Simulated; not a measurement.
# BH₂− (singlet): correlated methods under varied settings at a displaced geometry (v2)

What do other methods and options give for BH₂− (singlet) at this geometry, and how long do they take?

Computed with an electronic-structure code, Gaussian basis. Level: the settings change from run to run.

10 further runs of the same task are left out: 3 that didn't finish, 7 set aside as unsound or not needed.

**1. The system**

The geometry is a PBE0/def2-TZVPD stationary point (not a proven minimum) with its atoms shifted at random (size 0.100 Å).

3 atoms, charge -1, spin multiplicity 1.

Atoms are counted from 1 here; the program's logs count them from 0.

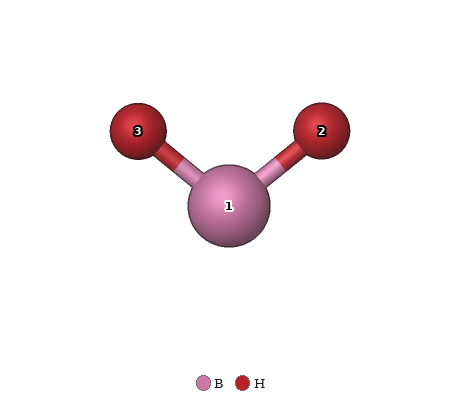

The structure; boron pink, hydrogen red; atoms are numbered from 1 in the order of the file.

Coordinates:

```
B     0.01989   -0.12214   -0.00118
H    -0.14498    0.67122   -0.95866
H    -0.06836    0.63880    0.97131
```

**2. BCCD/6-31G***

The input, in.yaml:

```yaml
crystal:
  periodic: [false, false, false]
  atoms:
    - {symbol: B, position_ang: [0.019891, -0.122136, -0.001179]}
    - {symbol: H, position_ang: [-0.144983, 0.671219, -0.958662]}
    - {symbol: H, position_ang: [-0.068363, 0.638796, 0.971310]}
basis:
  gaussian: {orbitals: "6-31G*"}
total_charge: -1
magnetization: {spin_polarized: true, initial_magnetization: 0}
hamiltonian: {xc: {name: r2SCAN}}
correlation: {method: bccd, electrons: outside_noble_gas}
scf: {lower_state_search: light}
output: {forces: true}
```

Launch:

```bash
dft run in.yaml --threads 1 --pin off --events-out ev --progress --plain --max-ram 2393MiB
```

What it wrote, shortened:

```text
Functional definition: r2SCAN
  name "r2SCAN"
  cite "Furness, Kaplan, Ning, Perdew & Sun, J. Phys. Chem. Lett. 11, 8208 (2020) doi:10.1021/acs.jpclett.0c02405"
  cite "Furness, Kaplan, Ning, Perdew & Sun, J. Phys. Chem. Lett. 11, 9248 (2020) doi:10.1021/acs.jpclett.0c03077"
  parent r2scan
[...]
203 factors; integrals over basis functions are off by at most 6.8e-4 eV
[...]
mean field -704.15188260 eV, -25.8771043943 hartree, gradient 1.3e-6 eV, S^2 0.735473; 7 other end points of the search recorded, 0 dependent functions left out
1 core orbitals not correlated: weight in the atoms' cores, before any rotation towards them, 1.000 or more for the frozen orbitals, at most 0.000 for the correlated occupied ones
reference -698.88637965 eV, -25.6836007301 hartree; 3, 3 occupied and 15, 15 virtual orbitals, 203 factors
second order -1.82696005 eV of doubles, -0.04470076 eV of singles
cycle   1  -2.19271595 eV  change   -3.2e-1 eV  update   4.7e-2
[...]
cycle  16  -2.34335129 eV  change    6.8e-7 eV  update   3.8e-7
[...]
Total energy: -701.22973094 eV, -25.7697173014 hartree
Atom 0 at     0.019891    -0.122136    -0.001179 Å, force    -0.024076     0.096874    -0.223618 eV/Å
Atom 1 at    -0.144983     0.671219    -0.958662 Å, force     0.012576    -0.132840    -0.246387 eV/Å
Atom 2 at    -0.068363     0.638796     0.971310 Å, force     0.011500     0.035967     0.470005 eV/Å
Dipole moment:    -0.045224     0.279959     0.012689 e Å
```

Wall time 2.2 s (1 thread of Arm Neoverse V2, shared host).

From the report: ⟨S²⟩ of the determinant 0.735 (pure singlet: 0.00); correlation -2.3434 eV; largest double amplitude 0.06. The determinant is far from a pure spin state, so its energy mixes those of several spin states (harmless only where they are near-degenerate, as at dissociation).

**3. CASSCF(4,8)/cc-pVDZ**

The input, in.yaml:

```yaml
crystal:
  periodic: [false, false, false]
  atoms:
    - {symbol: B, position_ang: [0.019891, -0.122136, -0.001179]}
    - {symbol: H, position_ang: [-0.144983, 0.671219, -0.958662]}
    - {symbol: H, position_ang: [-0.068363, 0.638796, 0.971310]}
basis:
  gaussian: {orbitals: cc-pVDZ}
total_charge: -1
correlation: {active_space: {window: {electrons: 4, orbitals: 8}}}
```

Launched as before.

What it wrote:

```text
Functional definition: HF
  name "HF"
  cite "Fock, Z. Phys. 61, 126 (1930) doi:10.1007/BF01340294"
  parent pbe
  exchange = exact_x
  correlation = 0
219 factors; integrals over basis functions are off by at most 1.1e-3 eV
mean field evaluation 1: about -698.5043 eV, gradient 1.1e1 eV
mean field evaluation 2: about -698.5042 eV, gradient 1.1e1 eV
mean field evaluation 4: about -699.1862 eV, gradient 9.2e-1 eV
mean field evaluation 8: about -699.1961 eV, gradient 5.3e-5 eV
mean field -699.19611665 eV, -25.6949833549 hartree, gradient 7.3e-7 eV, S^2 0.000000; 0 other end points of the search recorded, 0 dependent functions left out
reference -699.19611665 eV, -25.6949833549 hartree; 4, 4 occupied and 20, 20 virtual orbitals, 219 factors
state -700.89823799 eV, -25.7575351604 hartree
Total energy: -700.89823799 eV, -25.7575351604 hartree
```

Run time: 1.2 s. Hardware: 1 thread of Arm Neoverse V2, shared host.

From the report: 784 determinants; active occupations 1.97, 1.90, 0.08, 0.02, 0.02, 0.01, 0.01, 0.01.

**4. NEVPT4(SD)(6,4)/def2-mTZVP**

Changes to in.yaml since step 3:

```diff
@@ -7,4 +7,5 @@
 basis:
-  gaussian: {orbitals: cc-pVDZ}
+  gaussian: {orbitals: def2-mTZVP}
 total_charge: -1
-correlation: {active_space: {window: {electrons: 4, orbitals: 8}}}
+hamiltonian: {pseudopotentials: {relativity: none}}
+correlation: {method: fic_nevpt4_sd, electrons: outside_noble_gas, active_space: {window: {electrons: 6, orbitals: 4}, states: [{multiplicity: 1, weights: [0.5, 1, 1, 1]}]}}
```

Same command.

What it wrote, shortened:

```text
Functional definition: HF
  name "HF"
  cite "Fock, Z. Phys. 61, 126 (1930) doi:10.1007/BF01340294"
  parent pbe
[...]
423 factors; integrals over basis functions are off by at most 1.9e-7 eV
[...]
mean field -699.59304517 eV, -25.7095702088 hartree, gradient 5.2e-6 eV, S^2 0.000000; 0 other end points of the search recorded, 0 dependent functions left out; unrestricted orbitals would lower it
reference -699.59304517 eV, -25.7095702088 hartree; 4, 4 occupied and 21, 21 virtual orbitals, 423 factors
state -699.78276018 eV, -25.7165421067 hartree
state -698.20801643 eV, -25.6586713413 hartree
state -696.00186333 eV, -25.5775967104 hartree
state -693.77127770 eV, -25.4956242003 hartree
state -699.78276018 eV, -25.7165421067 hartree; corrected -702.24426871 eV, -25.8070008770 hartree
state -698.20801643 eV, -25.6586713413 hartree; corrected -700.88459109 eV, -25.7570336460 hartree
state -696.00186333 eV, -25.5775967104 hartree; corrected -698.90475094 eV, -25.6842758624 hartree
state -693.77127770 eV, -25.4956242003 hartree; corrected -697.09396957 eV, -25.6177308745 hartree
Total energy: -699.43012742 eV, -25.7035830918 hartree
```

It took 0.3 s on 1 thread of Arm Neoverse V2, shared host.

From the report: 10 determinants; active occupations (of the averaged states) 2.00, 1.71, 1.15, 1.14.

**5. BCCD on UHF/cc-pVDZ**

The input, in.yaml:

```yaml
crystal:
  periodic: [false, false, false]
  atoms:
    - {symbol: B, position_ang: [0.019891, -0.122136, -0.001179]}
    - {symbol: H, position_ang: [-0.144983, 0.671219, -0.958662]}
    - {symbol: H, position_ang: [-0.068363, 0.638796, 0.971310]}
basis:
  gaussian: {orbitals: cc-pVDZ, point_charges: [{charge: -0.50, position_ang: [3.113, -0.647, -0.264]}]}
total_charge: -1
magnetization: {spin_polarized: true, initial_magnetization: 0}
correlation: {method: bccd, electrons: valence}
scf: {omitted_lower_state_checks: [cluster_reference]}
output: {forces: true}
```

Launched as before.

What it wrote, shortened:

```text
Functional definition: HF
  name "HF"
  cite "Fock, Z. Phys. 61, 126 (1930) doi:10.1007/BF01340294"
  parent pbe
[...]
219 factors; integrals over basis functions are off by at most 9.7e-4 eV
[...]
mean field -697.42224049 eV, -25.6297946082 hartree, gradient 1.1e-6 eV, S^2 0.653819; 4 other end points of the search recorded, 0 dependent functions left out
1 core orbitals not correlated: weight in the atoms' cores, before any rotation towards them, 1.000 or more for the frozen orbitals, at most 0.000 for the correlated occupied ones
reference -697.42224049 eV, -25.6297946082 hartree; 3, 3 occupied and 20, 20 virtual orbitals, 219 factors
second order -2.31625848 eV of doubles, -0.00000000 eV of singles
cycle   1  -2.77521630 eV  change   -4.6e-1 eV  update   4.9e-2
[...]
cycle  33  -2.99068287 eV  change    1.7e-6 eV  update   5.0e-7
[...]
Total energy: -700.41292336 eV, -25.7397001767 hartree
Atom 0 at     0.019891    -0.122136    -0.001179 Å, force    -0.849614    -1.293337    -0.214066 eV/Å
Atom 1 at    -0.144983     0.671219    -0.958662 Å, force     0.153043     0.520671    -0.404837 eV/Å
Atom 2 at    -0.068363     0.638796     0.971310 Å, force     0.184319     0.726508     0.654750 eV/Å
Dipole moment:     0.106601     0.448135     0.002715 e Å
Checks for a lower state left out: cluster_reference
```

Wall time 0.66 s (1 thread of Arm Neoverse V2, shared host).

From the report: ⟨S²⟩ of the determinant 0.654 (pure singlet: 0.00); correlation -2.9907 eV; largest double amplitude 0.14. The determinant is far from a pure spin state, so its energy mixes those of several spin states (harmless only where they are near-degenerate, as at dissociation).

**6. MRCISD+Q(2,2)/def2-SVPD**

The input, in.yaml:

```yaml
crystal:
  periodic: [false, false, false]
  atoms:
    - {symbol: B, position_ang: [0.019891, -0.122136, -0.001179]}
    - {symbol: H, position_ang: [-0.144983, 0.671219, -0.958662]}
    - {symbol: H, position_ang: [-0.068363, 0.638796, 0.971310]}
basis:
  gaussian: {orbitals: def2-SVPD}
total_charge: -1
correlation: {method: fic_mrcisd_q, electrons: outside_noble_gas, active_space: {window: {electrons: 2, orbitals: 2}}}
scf: {lower_state_search: off}
```

Same command.

What it wrote, shortened:

```text
Functional definition: HF
  name "HF"
  cite "Fock, Z. Phys. 61, 126 (1930) doi:10.1007/BF01340294"
  parent pbe
[...]
359 factors; integrals over basis functions are off by at most 1.2e-3 eV
[...]
mean field -698.91498130 eV, -25.6846518211 hartree, gradient 1.5e-6 eV, S^2 0.000000; 0 other end points of the search recorded, 0 dependent functions left out
reference -698.91498130 eV, -25.6846518211 hartree; 4, 4 occupied and 32, 32 virtual orbitals, 359 factors
state -699.31298211 eV, -25.6992780812 hartree
contracted CI cycle   1: correlation 0.00000000 eV, 0.0000000000 hartree, residual 1.30e1 eV
contracted CI cycle   2: correlation -2.80094961 eV, -0.1029329994 hartree, residual 2.27e0 eV
contracted CI cycle   3: correlation -2.91920131 eV, -0.1072786693 hartree, residual 7.92e-1 eV
contracted CI cycle   4: correlation -2.93989633 eV, -0.1080391974 hartree, residual 4.31e-1 eV
contracted CI cycle   5: correlation -2.94612427 eV, -0.1082680700 hartree, residual 2.23e-1 eV
contracted CI cycle   6: correlation -2.94776733 eV, -0.1083284515 hartree, residual 1.07e-1 eV
contracted CI cycle   7: correlation -2.94807790 eV, -0.1083398644 hartree, residual 4.26e-2 eV
contracted CI cycle   8: correlation -2.94812581 eV, -0.1083416252 hartree, residual 1.69e-2 eV
contracted CI cycle   9: correlation -2.94813328 eV, -0.1083418997 hartree, residual 6.67e-3 eV
contracted CI cycle  10: correlation -2.94813449 eV, -0.1083419441 hartree, residual 2.27e-3 eV
contracted CI cycle  11: correlation -2.94813463 eV, -0.1083419492 hartree, residual 8.04e-4 eV
state -699.31298211 eV, -25.6992780812 hartree; corrected -702.48688689 eV, -25.8159169305 hartree
Total energy: -702.48688689 eV, -25.8159169305 hartree
Checks for a lower state left out: stability, starts, cluster_reference, orbital_swaps, neighbouring_geometries, increment
```

It took 0.27 s on 1 thread of Arm Neoverse V2, shared host.

From the report: 4 determinants; active occupations 1.95, 0.05.

**7. MRCISD+Q(4,3)/6-31++G****

The input, in.yaml:

```yaml
crystal:
  periodic: [false, false, false]
  atoms:
    - {symbol: B, position_ang: [0.019891, -0.122136, -0.001179]}
    - {symbol: H, position_ang: [-0.144983, 0.671219, -0.958662]}
    - {symbol: H, position_ang: [-0.068363, 0.638796, 0.971310]}
basis:
  gaussian: {orbitals: "6-31++G**", fitting: {mean_field: def2-universal-jkfit}}
total_charge: -1
correlation: {method: fic_mrcisd_q, electrons: all, active_space: {window: {electrons: 4, orbitals: 3}}}
```

The command is unchanged.

What it wrote, shortened:

```text
Functional definition: HF
  name "HF"
  cite "Fock, Z. Phys. 61, 126 (1930) doi:10.1007/BF01340294"
  parent pbe
[...]
111 factors; integrals over basis functions are off by at most 3.0e-1 eV
[...]
mean field -699.67395943 eV, -25.7125437531 hartree, gradient 2.1e-6 eV, S^2 0.000000; 3 other end points of the search recorded, 0 dependent functions left out; unrestricted orbitals would lower it
reference -699.67395943 eV, -25.7125437531 hartree; 4, 4 occupied and 27, 27 virtual orbitals, 111 factors
state -700.16962510 eV, -25.7307591305 hartree
contracted CI cycle   1: correlation 0.00000000 eV, 0.0000000000 hartree, residual 1.52e1 eV
contracted CI cycle   2: correlation -2.58044839 eV, -0.0948297293 hartree, residual 2.79e0 eV
contracted CI cycle   3: correlation -2.70847022 eV, -0.0995344446 hartree, residual 9.27e-1 eV
contracted CI cycle   4: correlation -2.72795351 eV, -0.1002504426 hartree, residual 4.51e-1 eV
[...]
contracted CI cycle   7: correlation -2.84437437 eV, -0.1045288301 hartree, residual 1.13e-1 eV
contracted CI cycle   8: correlation -2.84462677 eV, -0.1045381055 hartree, residual 5.51e-2 eV
contracted CI cycle   9: correlation -2.84468967 eV, -0.1045404171 hartree, residual 2.70e-2 eV
contracted CI cycle  10: correlation -2.84470449 eV, -0.1045409619 hartree, residual 1.15e-2 eV
contracted CI cycle  11: correlation -2.84470705 eV, -0.1045410560 hartree, residual 4.66e-3 eV
contracted CI cycle  12: correlation -2.84470747 eV, -0.1045410714 hartree, residual 1.92e-3 eV
contracted CI cycle  13: correlation -2.84470755 eV, -0.1045410741 hartree, residual 7.90e-4 eV
state -700.04811710 eV, -25.7262937939 hartree; corrected -703.10863280 eV, -25.8387656711 hartree
state -700.04811710 eV, -25.7262937939 hartree; corrected -703.10863280 eV, -25.8387656711 hartree
WARN: the results are in doubt because another end's mean lies 0.122 eV lower, and its corrected mean 0.039 eV higher
Total energy: -703.10863280 eV, -25.8387656711 hartree
In doubt: another end's mean lies 0.122 eV lower, and its corrected mean 0.039 eV higher
```

Run time: 0.39 s. Hardware: 1 thread of Arm Neoverse V2, shared host.

From the report: 9 determinants; active occupations 2.00, 1.98, 0.02. Mind the lines of doubt at the end of the log.

**8. CCSD(T) on RHF/6-31G***

The input, in.yaml:

```yaml
crystal:
  periodic: [false, false, false]
  atoms:
    - {symbol: B, position_ang: [0.019891, -0.122136, -0.001179]}
    - {symbol: H, position_ang: [-0.144983, 0.671219, -0.958662]}
    - {symbol: H, position_ang: [-0.068363, 0.638796, 0.971310]}
basis:
  gaussian: {orbitals: "6-31G*"}
total_charge: -1
magnetization: {spin_polarized: false}
correlation: {method: ccsd_t, electrons: outside_noble_gas}
accuracy: high
```

Same command.

What it wrote, shortened:

```text
Functional definition: HF
  name "HF"
  cite "Fock, Z. Phys. 61, 126 (1930) doi:10.1007/BF01340294"
  parent pbe
[...]
347 factors; integrals over basis functions are off by at most 2.6e-9 eV
[...]
mean field -698.52209932 eV, -25.6702136746 hartree, gradient 5.7e-9 eV, S^2 0.000000; 0 other end points of the search recorded, 0 dependent functions left out; unrestricted orbitals would lower it
1 core orbitals not correlated: weight in the atoms' cores, before any rotation towards them, 1.000 or more for the frozen orbitals, at most 0.000 for the correlated occupied ones
reference -698.52209932 eV, -25.6702136746 hartree; 3, 3 occupied and 15, 15 virtual orbitals, 347 factors
second order -2.03113247 eV of doubles, -0.00000000 eV of singles
cycle   1  -2.43114639 eV  change   -4.0e-1 eV  update   5.9e-2
[...]
cycle  20  -2.66618440 eV  change  -3.6e-10 eV  update  3.5e-10
perturbative correction -0.06377993 eV, -0.0023438691 hartree
Total energy: -701.25206365 eV, -25.7705380133 hartree
```

Wall time 0.15 s (1 thread of Arm Neoverse V2, shared host).

From the report: correlation -2.7300 eV; T1 0.013; largest double amplitude 0.16.

**9. HF/aug-cc-pVDZ**

The input, in.yaml:

```yaml
crystal:
  periodic: [false, false, false]
  atoms:
    - {symbol: B, position_ang: [0.019891, -0.122136, -0.001179]}
    - {symbol: H, position_ang: [-0.144983, 0.671219, -0.958662]}
    - {symbol: H, position_ang: [-0.068363, 0.638796, 0.971310]}
basis:
  gaussian: {orbitals: aug-cc-pVDZ}
total_charge: -1
magnetization: {spin_polarized: true, initial_magnetization: 0}
hamiltonian: {xc: hf}
accuracy: high
output: {forces: true, orbitals: {seedname: orbitals}}
```

Same command.

What it wrote, shortened:

```text
Functional definition: HF
  name "HF"
  cite "Fock, Z. Phys. 61, 126 (1930) doi:10.1007/BF01340294"
  parent pbe
[...]
757 factors; integrals over basis functions are off by at most 2.4e-9 eV
[...]
mean field -699.98876935 eV, -25.7241128042 hartree, gradient 1.4e-8 eV, S^2 0.669415; 6 other end points of the search recorded, 0 dependent functions left out
[...]
reference -699.98876935 eV, -25.7241128042 hartree; 4, 4 occupied and 37, 37 virtual orbitals, 757 factors
Total energy: -699.98876935 eV, -25.7241128042 hartree
Atom 0 at     0.019891    -0.122136    -0.001179 Å, force    -0.124936     0.717541    -0.211658 eV/Å
Atom 1 at    -0.144983     0.671219    -0.958662 Å, force     0.064256    -0.441466    -0.211000 eV/Å
Atom 2 at    -0.068363     0.638796     0.971310 Å, force     0.060680    -0.276075     0.422658 eV/Å
Dipole moment:    -0.083724     0.516922     0.017459 e Å
```

It took 0.6 s on 1 thread of Arm Neoverse V2, shared host.

From the report: ⟨S²⟩ of the determinant 0.669 (pure singlet: 0.00). The determinant is far from a pure spin state, so its energy mixes those of several spin states (harmless only where they are near-degenerate, as at dissociation).

**10. HF/cc-pVDZ**

Changes to in.yaml since step 9:

```diff
@@ -7,3 +7,3 @@
 basis:
-  gaussian: {orbitals: aug-cc-pVDZ}
+  gaussian: {orbitals: cc-pVDZ, fitting: {mean_field: def2-universal-jkfit}}
 total_charge: -1
```

The command is unchanged.

What it wrote, shortened:

```text
Functional definition: HF
  name "HF"
  cite "Fock, Z. Phys. 61, 126 (1930) doi:10.1007/BF01340294"
  parent pbe
[...]
111 factors; integrals over basis functions are off by at most 3.4e-1 eV
[...]
mean field -699.57828788 eV, -25.7090278885 hartree, gradient 1.1e-8 eV, S^2 0.708062; 5 other end points of the search recorded, 0 dependent functions left out
[...]
reference -699.57828788 eV, -25.7090278885 hartree; 4, 4 occupied and 20, 20 virtual orbitals, 111 factors
Total energy: -699.57828788 eV, -25.7090278885 hartree
Atom 0 at     0.019891    -0.122136    -0.001179 Å, force    -0.029451     0.128739    -0.228347 eV/Å
Atom 1 at    -0.144983     0.671219    -0.958662 Å, force     0.010505    -0.148648    -0.372207 eV/Å
Atom 2 at    -0.068363     0.638796     0.971310 Å, force     0.018946     0.019909     0.600554 eV/Å
Dipole moment:    -0.051504     0.318930     0.014875 e Å
```

It took 0.09 s on 1 thread of Arm Neoverse V2, shared host.

From the report: ⟨S²⟩ of the determinant 0.708 (pure singlet: 0.00). The determinant is far from a pure spin state, so its energy mixes those of several spin states (harmless only where they are near-degenerate, as at dissociation).

**11. The runs in one table**

 † marks a result that the program doubts.

```csv
level,correlated,functions,energy (eV),time
BCCD/6-31G* (on r2SCAN orbitals),outside noble gas,19,-701.2297,2.2 s
"CASSCF(4,8)/cc-pVDZ",,24,-700.8982,1.2 s
"NEVPT4(SD)(6,4)/def2-mTZVP (mean of several states)",outside noble gas,25,-699.4301,0.3 s
BCCD on UHF/cc-pVDZ (beside a point charge),valence,24,-700.4129,0.66 s
"MRCISD+Q(2,2)/def2-SVPD",outside noble gas,36,-702.4869,0.27 s
"MRCISD+Q(4,3)/6-31++G** †",all,31,-703.1086,0.39 s
CCSD(T) on RHF/6-31G*,outside noble gas,19,-701.2521,0.15 s
HF/aug-cc-pVDZ,,41,-699.9888,0.6 s
HF/cc-pVDZ,,24,-699.5783,0.09 s
```

**12. Results**

| quantity | value |
| --- | --- |
| runs | 9 |
| quickest | HF/cc-pVDZ, 0.09 s |
| slowest | BCCD/6-31G* (on r2SCAN orbitals), 2.2 s |

Total energies in different bases, with other cores or another treatment of relativity can't be set against each other. BCCD/6-31G* (on r2SCAN orbitals) took 24 times as long as HF/cc-pVDZ; the jobs differ in more than the method.
